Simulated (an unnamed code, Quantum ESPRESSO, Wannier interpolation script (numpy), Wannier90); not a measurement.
# AgPt in the unnamed code and in Quantum ESPRESSO with Wannier90, part 2 of 2

Aim: run one cell of AgPt through two programs and see how far the Hall conductivities agree.

unnamed code, and Quantum ESPRESSO with Wannier90; PBE, plane waves, spinors with spin–orbit coupling; Wannier interpolation.

So far. Step 4 (Interpolation on dense meshes): On the meshes from coarse to fine the spin Hall component z:xy at 300 K reads 1007, 1225 and 1118 (hbar/e) S/cm. The last step changes it by about 10 %. Step 5 (The state with spin–orbit coupling, Quantum ESPRESSO): The run, held to time reversal, converged; its Fermi energy lies at 20.01 eV on this program's zero.

## 9. Berry-phase sums

Level of this step: Wannier interpolation of PBE plane-wave DFT on spinors with spin-orbit coupling, PseudoDojo norm-conserving fully relativistic potentials; rigid bands, intrinsic parts (Wannier interpolation script (numpy)).

The same sums are made on Wannier90's model.

A script takes Wannier90's subspace and gauge as they are, with no iterations of its own, and reads the exact spin matrices. Pairs of states closer than 0.02 eV are damped in the spin and orbital sums (the key broadening serves the optics alone). Meshes are rounded to multiples of the Wannier mesh, and the results are averaged over the point group, which imposes its zeros and equalities. The key l_leaves_out drops the listed p shells from the orbital operator. 

Input file berry.in:

```
seed = w
model = wannier90
reduce_mesh = true
fermi_energy = 20.01281
temperature = 300
threads = 2
electrons = 21
meshes = 24 24 12  48 48 24  72 72 36
outer_window = 11.05 60.57
frozen_window = 11.05 23.01
l_leaves_out = 2 5  # p shells of the metals
broadening = 0.1
plane = -0.5 -0.5 -0.0  1 0 0  0 1 0
plane_points = 61
node_window = 0.2
node_mesh = 14
```

Started as:

```bash
python berry.py berry.in
```

What it wrote:

```text
Wannier interpolation of Berry-phase quantities

 bands 74, functions 36, k-points 108 (6 6 3), neighbours 8
 states in the outer window: 66 to 72; frozen: 20 to 24
 subspace: Omega_I = 26.8909 A^2 [...]; least singular value of the projections 1.36e-01; [...]; share on the trial orbitals 0.9925
 total spread 34.3695 A^2
   n      centre (A)                     spread (A^2)
   1   -0.6829   -0.3181    2.2707     1.0882
   2   -0.6822   -0.3206    2.2706     1.0882
   3   -0.0041   -0.2913    2.8060     0.9546
   4   -0.0044   -0.2898    2.8036     0.9545
   5    0.6750   -0.3403    2.2691     1.0809
   6    0.6743   -0.3426    2.2695     1.0808
[...]
sums are averaged over 24 operations of the point group (12 with time reversal)
 Fermi level of the model for 21 electrons at 300 K: 20.0234 eV (+11 meV from the typed one)
 model ready after 15 s

 anomalous Hall conductivity at the Fermi level (S/cm)
   mesh            T = 0: yz          zx          xy    |  T: yz          zx          xy       seconds   points summed
   24   24   12          0.0         0.0         0.0  |         0.0         0.0         0.0      18.3      6912
   48   48   24          0.0         0.0         0.0  |         0.0         0.0         0.0      14.8      5400
   72   72   36          0.0         0.0         0.0  |         0.0         0.0         0.0      38.9     14364
 mesh 24 24 12: spin Hall z:xy x:yz y:zx    1000.0     841.7    1097.1; orbital    1722.2      57.9     843.0; Nernst   0.000   0.000   0.000
 mesh 48 48 24: spin Hall z:xy x:yz y:zx    1209.3     867.8    1080.2; orbital    1760.6      54.2     824.4; Nernst   0.000   0.000   0.000
 mesh 72 72 36: spin Hall z:xy x:yz y:zx    1103.2     919.7    1094.4; orbital    1701.0      68.8     817.6; Nernst   0.000   0.000   0.000
 largest part removed by the averaging on the shifted mesh 24 24 12 (noise of model and mesh): ahc 8, shc 403, ohc 62

 at the Fermi level, T = 300 K: states below 20.997, density of states 0.909 /eV a cell
[...]
plasma energies xx yy zz (eV):    6.886    6.886    4.756
[...]
spin Hall conductivity ((hbar/e) S/cm); rows current, columns field
   x         0.0        0.0        0.0
             0.0        0.0      919.7
             0.0    -1094.4        0.0
   y         0.0        0.0     -919.7
             0.0        0.0        0.0
          1094.4        0.0        0.0
   z         0.0     1103.2        0.0
         -1103.2        0.0        0.0
             0.0        0.0        0.0
 orbital (atom-centred) Hall conductivity ((hbar/e) S/cm); rows current, columns field
   x         0.0        0.0        0.0
             0.0        0.0       68.8
             0.0     -817.6        0.0
   y         0.0        0.0      -68.8
             0.0        0.0        0.0
           817.6        0.0        0.0
   z         0.0     1701.0        0.0
         -1701.0        0.0        0.0
             0.0        0.0        0.0
[...]
curvature map on 61 x 61 points: largest |Omega| x y z (A^2)        0.5        0.6       15.2

 touching points of neighbouring bands within 0.2 eV: 5 found (4 s; the search isn't exhaustive)
    k (fractional)              lower band  E-EF (eV)  Chern number
   0.2578   0.1336   0.0005       21       0.132 line or unresolved
  -0.1880   0.3746  -0.0046       21      -0.072 line or unresolved
   0.3689  -0.0013  -0.0015       21       0.005 line or unresolved
   0.3333  -0.3217   0.4940       23      -0.053 line or unresolved
  -0.3051   0.3100   0.4941       23      -0.168 line or unresolved

 done after 102 s
```

It took 1.7 min on 2 threads of Arm Neoverse N1, shared host; peak memory 0.49 GiB.

The model follows the run's bands within 1.5 eV of the Fermi energy to 16 meV r.m.s. and 68 meV at worst, inside the 50 and 400 meV that were set as limits.

On the meshes from coarse to fine the spin Hall component z:xy at 300 K reads 1000, 1209 and 1103 (hbar/e) S/cm. The last step changes it by about 10 %.

## 10. Side by side

Potentials: PAW in the unnamed code, norm-conserving in Quantum ESPRESSO. Cutoffs 420 and 966 eV, self-consistent meshes 9×9×5 and 9×9×5, smearing 0.05 and 0.05 eV.

```csv
quantity,unnamed code,Quantum ESPRESSO
spin Hall conductivity ((hbar/e) S/cm),1118,1103
"miss along the path near the Fermi energy, r.m.s. (eV)",0.009566,0.0155
```

The runs together, line x:yz. Table of spin Hall conductivity, x:yz by shift of the Fermi energy, zero at the neutral filling; values in (hbar/e) S/cm:

```csv
shift of the Fermi energy (eV),unnamed code,Quantum ESPRESSO
-1.4,-108,-72.7
-1.2,849,878
-1.0,770,823
-0.8,613,615
-0.6,1014,1019
-0.4,1163,1146
-0.2,1098,1089
0.0,932,920
0.2,867,870
0.4,797,806
0.6,650,662
0.8,489,490
1.0,382,360
1.2,213,210
1.4,106,141
```

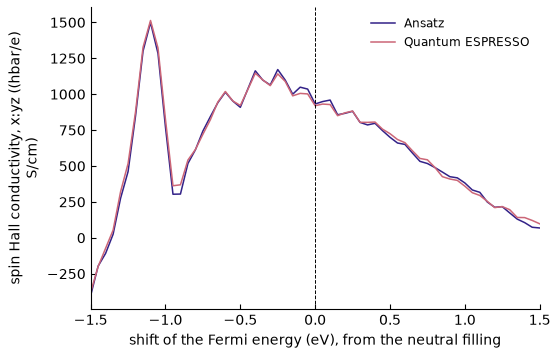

Spin Hall conductivity, x:yz, plotted against shift of the Fermi energy.

## 11. Size in conductance quanta

The volume an atom is 16.08 Å³, and its cube root, d = 2.52 Å, serves as a length scale. One conductance quantum over that length gives (e²/h)/d = 3.874×10⁻⁵ S / 2.52×10⁻⁸ cm = 1537 S/cm. The computed 1103 (ħ/e) × S/cm is 0.72 of that. For a sample with a resistivity of 50 μΩ cm (σ = 2×10⁴ S/cm, a value assumed for the example) the spin Hall angle, θ = (2e/ħ) σ_s/σ, would be 2 × 1103/20000 = 11 %; authors who leave out the factor 2 quote half of that.

## 12. What came out

```json
{"spin Hall conductivity, the unnamed code": "1118 (hbar/e) S/cm", "spin Hall conductivity, Quantum ESPRESSO": "1103 (hbar/e) S/cm"}
```

In words: The spin Hall conductivities, 1118 and 1103, differ by 1.3 % of the larger, which lies inside the last mesh step of the sums (107), so no difference between the programs is shown. Along the transition series the intrinsic spin Hall conductivity tends to be negative up to about seven s and d electrons an atom and positive beyond, following the sign of L·S. This crystal has 10, and its sign follows the trend. Over the scan the two curves (x:yz) lie furthest apart at a shift of -0.90 eV (305 against 369), which is 4.3 % of the larger curve's peak. Both models are summed by one script on like meshes, so this tests the states and the Wannier functions, not the sum. The spin operators differ too: projected for the unnamed code, exact for Quantum ESPRESSO. postw90, at 0 K, on coarse meshes and at the typed Fermi energy, gives a spin Hall component z:xy of 369 on 18×18×9; sums at 0 K on such meshes scatter, so these are rough checks. The orbital Hall values in the logs, 2306 and 1701, rest on different operators (the key l_leaves_out is set in one alone) and can't be compared. Only the intrinsic part is computed; wherever there are carriers, scattering adds side-jump and skew parts of either sign. The cell comes from a database of computed structures and need not be a phase that has been made.

[Logs and program files are shortened in this print: banners, set-up blocks, solver, clock and traceback lines can be left out without a mark of their own.]

[Logs are printed without paths, hosts, clocks, repeated set-up lines and the standing remarks that a program may print on its own settings, such as how far it seeks lower states.]

[Hosts, paths, dates, database ids (printed as entryN), source tags and the programs' standing remarks are cut or masked in the printed files.]

[Where a cell is said to come from a database of computed structures, the database is the Materials Project.]

[Lattice constants of own cells that a recipe calls measured were typed without a cited source.]

[This study's Quantum ESPRESSO runs used version 7.5.]
